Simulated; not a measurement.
# Neighbours in Ca, shell by shell

Ca, cubic, space group Im3̄m (No. 229), with a = 4.212 Å. Cell and atoms were relaxed with LDA.

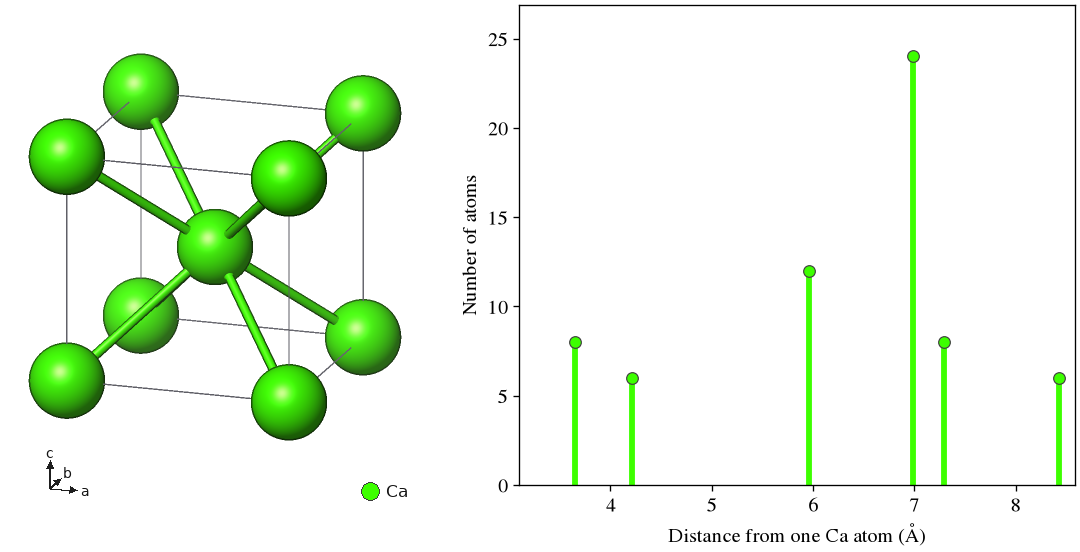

Counting outward from one Ca, the atoms come in shells: 8 Ca at 3.65 Å, 6 Ca at 4.21 Å, 12 Ca at 5.96 Å and 24 Ca at 6.99 Å. Eight nearest neighbours with six more only 15 % farther out mark a body-centred cubic lattice. A pair distribution function has its peaks at these distances, each broadened by the atoms' motion.

| distance (Å) | element | atoms |
| --- | --- | --- |
| 3.648 | Ca | 8 |
| 4.212 | Ca | 6 |
| 5.957 | Ca | 12 |
| 6.985 | Ca | 24 |
| 7.296 | Ca | 8 |
| 8.424 | Ca | 6 |

Ca normally takes another structure (Fm3̄m).

The underlying crystal structure is not the ambient form of Ca, or its cell was measured under non-ambient conditions.

The run (cell relaxation, LDA, Ca, 1 atom, k-mesh 12×12×12, cutoff 420 eV) took 10 s on 4 threads of Arm Neoverse V1, shared host.
